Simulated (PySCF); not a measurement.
# methylcyclopentane (C₆H₁₂): electronic excitations at several levels of theory, part 2 of 2

PySCF 2.14.0. Atoms count from 0. Earlier steps stand in the parts before.

### 6 Excited states and response: BHandHLYP/def2-SVPD

What the job is given:

```
{"job": {"kind": "uv", "xc": "BHandHLYP", "basis": "def2-SVPD", "ip": true}, "charge": 0, "multiplicity": 1}
C      2.070849    -0.617278    -0.147340
C      0.556094    -0.538318    -0.176530
C     -0.100860    -0.251224     1.175667
C     -1.536111     0.175722     0.835847
C     -1.488069     0.678267    -0.628422
C     -0.017259     0.579727    -1.048688
H      2.484858    -0.812837    -1.148830
H      2.420723    -1.419852     0.520956
H      2.504646     0.330164     0.214031
H      0.156207    -1.500013    -0.552418
H      0.443218     0.578737     1.660723
H     -0.055422    -1.107794     1.866254
H     -1.907207     0.945369     1.529335
H     -2.225683    -0.678067     0.926679
H     -2.109747     0.036439    -1.272396
H     -1.882722     1.699575    -0.737843
H      0.514818     1.518799    -0.812208
H      0.115351     0.399487    -2.127061
```

With the program's defaults for keys left out, this is: TDDFT BHandHLYP/def2-SVPD, vertical, gas phase, core orbitals frozen in the response.

The log of the run:

```text
coarse grid: 13960 points
cycle   1  E = -235.4924165170  dE =  6.487e-01  |g| = 3.021e-01  |ddm| = 6.306e+00
cycle   2  E = -235.5103731020  dE = -1.796e-02  |g| = 2.047e-01  |ddm| = 1.035e+00
cycle   3  E = -235.5210688457  dE = -1.070e-02  |g| = 5.106e-02  |ddm| = 3.929e-01
cycle   4  E = -235.5217311254  dE = -6.623e-04  |g| = 1.285e-02  |ddm| = 1.301e-01
cycle   5  E = -235.5217702424  dE = -3.912e-05  |g| = 1.983e-03  |ddm| = 2.942e-02
cycle   6  E = -235.5217712559  dE = -1.014e-06  |g| = 3.087e-04  |ddm| = 4.352e-03
final grid: 131712 points
cycle   7  E = -235.5551286030  dE = -2.830e-05  |g| = 2.876e-03  |ddm| = 1.107e-01
cycle   8  E = -235.5551291077  dE = -5.047e-07  |g| = 2.615e-03  |ddm| = 1.287e-02
cycle   9  E = -235.5551308887  dE = -1.781e-06  |g| = 1.816e-04  |ddm| = 4.540e-03
cycle  10  E = -235.5551308956  dE = -6.937e-09  |g| = 1.122e-04  |ddm| = 6.933e-04
cycle  11  E = -235.5551308987  dE = -3.092e-09  |g| = 7.922e-06  |ddm| = 2.271e-04
cycle  12  E = -235.5551308987  dE = -2.183e-11  |g| = 2.345e-06  |ddm| = 3.584e-05
converged SCF energy = -235.5551308987

Static polarisability (au): isotropic 69.140, principal 61.827 69.310 76.283

Singlet excitations
state   eV       nm        f      main configurations
  1   8.7919    141.0   0.00063   H->L 0.64, H->L+1 0.11
  2   8.9779    138.1   0.01778   H-1->L 0.59, H->L 0.17, H-2->L 0.14
  3   8.9974    137.8   0.00189   H-2->L 0.62, H-1->L 0.22
  4   9.4709    130.9   0.00939   H-4->L 0.41, H-3->L 0.20
  5   9.4828    130.7   0.05385   H->L+2 0.28, H->L+1 0.22, H-5->L 0.17
  6   9.5155    130.3   0.00817   H-3->L 0.55, H-4->L 0.27
  7   9.5586    129.7   0.02066   H->L+2 0.16, H-1->L+2 0.15, H->L+3 0.14
  8   9.5767    129.5   0.00707   H->L+2 0.34, H->L+1 0.26, H-1->L+2 0.10
  9   9.6131    129.0   0.01414   H-2->L+2 0.25, H-1->L+2 0.24, H-1->L+1 0.17
 10   9.6956    127.9   0.02068   H-5->L 0.37, H->L+1 0.14, H-2->L+2 0.11

Triplet excitations (Tamm-Dancoff, eV): 8.4857 8.6612 8.7500 9.0221
Vertical ionisation energy (delta-SCF) = 10.9388 eV
```

Wall time 7.9 min (1 thread of Arm Neoverse N1, shared host); peak memory 0.87 GiB.

Key values: HOMO -10.00 eV, LUMO 1.27 eV; lowest singlet 8.79 eV.

### 7 Excited states and response: CAM-B3LYP/def2-SVPD

Same as in step 6 but for these lines:

```diff
@@ -1,2 +1,2 @@
-{"job": {"kind": "uv", "xc": "BHandHLYP", "basis": "def2-SVPD", "ip": true}, "charge": 0, "multiplicity": 1}
+{"job": {"kind": "uv", "xc": "CAM-B3LYP", "basis": "def2-SVPD", "ip": true}, "charge": 0, "multiplicity": 1}
 C      2.070849    -0.617278    -0.147340
```

Level: TDDFT CAM-B3LYP/def2-SVPD, vertical, gas phase, core orbitals frozen in the response.

The log of the run:

```text
coarse grid: 13960 points
cycle   1  E = -235.4885568323  dE =  6.413e-01  |g| = 2.949e-01  |ddm| = 7.065e+00
cycle   2  E = -235.4986717319  dE = -1.011e-02  |g| = 2.476e-01  |ddm| = 1.001e+00
cycle   3  E = -235.5145386655  dE = -1.587e-02  |g| = 3.314e-02  |ddm| = 4.383e-01
cycle   4  E = -235.5147951828  dE = -2.565e-04  |g| = 1.354e-02  |ddm| = 1.057e-01
cycle   5  E = -235.5148379170  dE = -4.273e-05  |g| = 2.294e-03  |ddm| = 3.161e-02
cycle   6  E = -235.5148392329  dE = -1.316e-06  |g| = 2.724e-04  |ddm| = 5.621e-03
final grid: 131712 points
cycle   7  E = -235.5662787269  dE = -4.400e-05  |g| = 3.586e-03  |ddm| = 1.174e-01
cycle   8  E = -235.5662792339  dE = -5.070e-07  |g| = 3.443e-03  |ddm| = 1.610e-02
cycle   9  E = -235.5662822737  dE = -3.040e-06  |g| = 2.095e-04  |ddm| = 5.903e-03
cycle  10  E = -235.5662822821  dE = -8.437e-09  |g| = 1.451e-04  |ddm| = 9.099e-04
cycle  11  E = -235.5662822872  dE = -5.073e-09  |g| = 1.120e-05  |ddm| = 2.993e-04
cycle  12  E = -235.5662822873  dE = -4.371e-11  |g| = 2.731e-06  |ddm| = 5.023e-05
converged SCF energy = -235.5662822873

Static polarisability (au): isotropic 70.336, principal 62.951 70.470 77.589

Singlet excitations
state   eV       nm        f      main configurations
  1   8.4530    146.7   0.00025   H->L 0.69, H->L+1 0.14
  2   8.6578    143.2   0.00210   H-1->L 0.83
  3   8.6754    142.9   0.01720   H-2->L 0.75, H->L 0.11
  4   9.1354    135.7   0.00516   H-3->L 0.45, H-4->L 0.20, H-2->L+3 0.09
  5   9.1686    135.2   0.05275   H->L+2 0.37, H-5->L 0.22, H->L+1 0.10
  6   9.2038    134.7   0.00760   H-4->L 0.45, H-3->L 0.32
  7   9.2324    134.3   0.02431   H-1->L+2 0.18, H-1->L+1 0.17, H->L+2 0.14
  8   9.2517    134.0   0.00990   H->L+2 0.31, H->L+1 0.23, H-1->L+2 0.10
  9   9.2964    133.4   0.01185   H-2->L+2 0.44, H-1->L+2 0.16, H-2->L+1 0.10
 10   9.3510    132.6   0.01156   H-5->L 0.28, H->L+1 0.22, H-2->L+2 0.14

Triplet excitations (Tamm-Dancoff, eV): 8.1882 8.3620 8.4622 8.7493
Vertical ionisation energy (delta-SCF) = 10.8941 eV
```

It took 8.8 min on 1 thread of Arm Neoverse N1, shared host; peak memory 1 GiB.

Key values: HOMO -10.09 eV, LUMO 1.43 eV; lowest singlet 8.45 eV.

### 8 Ultraviolet spectrum: wB97X-D/def2-SVPD

Same as in step 7 but for these lines:

```diff
@@ -1,2 +1,2 @@
-{"job": {"kind": "uv", "xc": "CAM-B3LYP", "basis": "def2-SVPD", "ip": true}, "charge": 0, "multiplicity": 1}
+{"job": {"kind": "uv", "xc": "wB97X-D", "basis": "def2-SVPD", "ip": true}, "charge": 0, "multiplicity": 1}
 C      2.070849    -0.617278    -0.147340
```

Method: TDDFT wB97X-D/def2-SVPD, vertical, gas phase, core orbitals frozen in the response.

The log of the run:

```text
coarse grid: 13960 points
cycle   1  E = -235.5801908664  dE =  7.083e-01  |g| = 2.452e-01  |ddm| = 6.190e+00
cycle   2  E = -235.5919227092  dE = -1.173e-02  |g| = 1.655e-01  |ddm| = 8.073e-01
cycle   3  E = -235.5988236587  dE = -6.901e-03  |g| = 3.082e-02  |ddm| = 3.286e-01
cycle   4  E = -235.5990770057  dE = -2.533e-04  |g| = 9.363e-03  |ddm| = 9.213e-02
cycle   5  E = -235.5990981171  dE = -2.111e-05  |g| = 1.588e-03  |ddm| = 2.231e-02
cycle   6  E = -235.5990988748  dE = -7.577e-07  |g| = 2.949e-04  |ddm| = 5.290e-03
final grid: 131712 points
cycle   7  E = -235.6397192359  dE = -1.432e-04  |g| = 3.816e-03  |ddm| = 2.122e-01
cycle   8  E = -235.6397225869  dE = -3.351e-06  |g| = 2.465e-03  |ddm| = 2.566e-02
cycle   9  E = -235.6397240110  dE = -1.424e-06  |g| = 4.941e-04  |ddm| = 6.298e-03
cycle  10  E = -235.6397240925  dE = -8.151e-08  |g| = 1.335e-04  |ddm| = 2.262e-03
cycle  11  E = -235.6397240972  dE = -4.679e-09  |g| = 3.528e-05  |ddm| = 3.721e-04
cycle  12  E = -235.6397240976  dE = -4.366e-10  |g| = 7.227e-06  |ddm| = 1.209e-04
converged SCF energy = -235.6397240976

Static polarisability (au): isotropic 70.356, principal 62.805 70.535 77.729

Singlet excitations
state   eV       nm        f      main configurations
  1   8.7148    142.3   0.00021   H->L 0.65, H->L+1 0.15
  2   8.8878    139.5   0.00028   H-1->L 0.76, H-2->L 0.09
  3   8.9612    138.4   0.02309   H-2->L 0.66, H->L 0.13, H-1->L 0.09
  4   9.4011    131.9   0.00464   H-3->L 0.42, H-4->L 0.18, H-2->L+3 0.10
  5   9.4453    131.3   0.06268   H->L+2 0.43, H-5->L 0.24, H-2->L+1 0.11
  6   9.4870    130.7   0.01243   H-3->L 0.33, H-1->L+2 0.18, H->L+3 0.12
  7   9.5028    130.5   0.04434   H-4->L 0.45, H-1->L+2 0.14
  8   9.5243    130.2   0.02023   H->L+2 0.29, H->L+1 0.24, H-5->L 0.10
  9   9.5805    129.4   0.01134   H-2->L+2 0.48, H-1->L+2 0.13, H-2->L+1 0.10
 10   9.6316    128.7   0.18092   H-1->L+1 0.45, H-1->L+2 0.25

Triplet excitations (Tamm-Dancoff, eV): 8.5610 8.7293 8.7907 9.1226
Vertical ionisation energy (delta-SCF) = 10.8100 eV
```

Wall time 8.2 min (1 thread of Arm Neoverse N1, shared host); peak memory 0.92 GiB.

In short: HOMO -10.57 eV, LUMO 2.44 eV; lowest singlet 8.71 eV.

### 9 Side by side: electronic excitations

Excitations and ground-state properties, with basis size and wall time:

```csv
run,lowest singlet (eV),brightest (eV),f,gap (eV),α (Å³),μ (D),functions,time
PBE/def2-SVPD,7.36,8.15,0.037,7.32,10.87,0.10,216,5 min
B3LYP/def2-SVPD,8.02,8.72,0.020,8.95,10.58,0.10,216,6.9 min
PBE0/def2-SVPD,8.23,9.00,0.038,9.42,10.50,0.10,216,7.1 min
BHandHLYP/def2-SVPD,8.79,9.48,0.054,11.27,10.25,0.09,216,7.9 min
CAM-B3LYP/def2-SVPD,8.45,9.17,0.053,11.51,10.42,0.09,216,8.8 min
wB97X-D/def2-SVPD,8.71,9.63,0.181,13.01,10.43,0.09,216,8.2 min
```

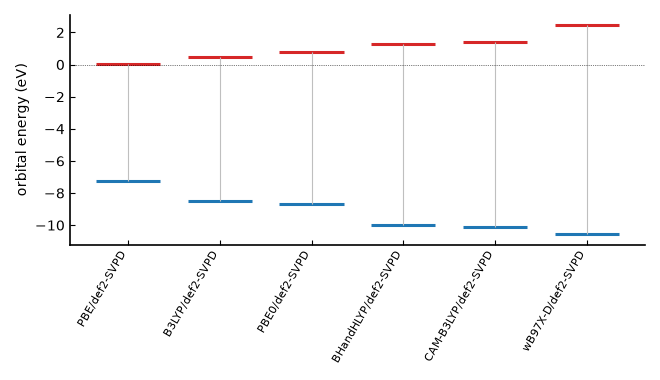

HOMO (blue) and LUMO (red) run by run.

Measured dipole: 0.00 D (unstated (gas or solution; conformer average); Muller, Mokrushina, Arlt, J. Chem. Eng. Data 57 (2012) 1231, supporting information).

### 10 Results

The summary covers parts 1 to 2.

```
                                quantity                         value
    rotational constants (main isotopes)          6.28, 2.94, 2.22 GHz
          lowest singlet (PBE/def2-SVPD)   7.36 eV (169 nm), f = 0.000
brightest single state of those computed  state 10, 8.15 eV, f = 0.037
                          lowest triplet                       7.22 eV
       vertical ionisation energy (ΔSCF)                      10.29 eV
             range of the lowest singlet               7.36 to 8.79 eV
```

Single values in the summary come from the first run of each kind that ended normally (PBE/def2-SVPD), which need not be the best level. The start was shaken at random, so part of the energy gained undoes that. The optimisation took 6 steps and gained 1.309 eV; among the close pairs (by a distance rule), C2–C3 changed most, from 1.374 to 1.535 Å. The lowest singlet, at 7.36 eV, is HOMO→LUMO 1.00 and is dark; of the 10 states computed, the strongest absorption comes from states 9 to 10 together at 8.15 eV (the last computed, so partners may be missing). The lowest triplet lies 0.13 eV below the lowest singlet (triplets in Tamm-Dancoff, singlets in full TDDFT). The orbital energy would give 7.27 eV for ionisation, ΔSCF gives 10.29 eV. The dipole moment, 0.10 D, compares with 0.00 D measured (one conformer here). The lowest singlet runs from 7.36 eV (PBE/def2-SVPD) to 8.79 eV (BHandHLYP/def2-SVPD), while the orbital gap spans 7.32 to 13.01 eV: the excitation energy moves far less from run to run than the orbital gap does. The lowest state need not be the same one in every run.
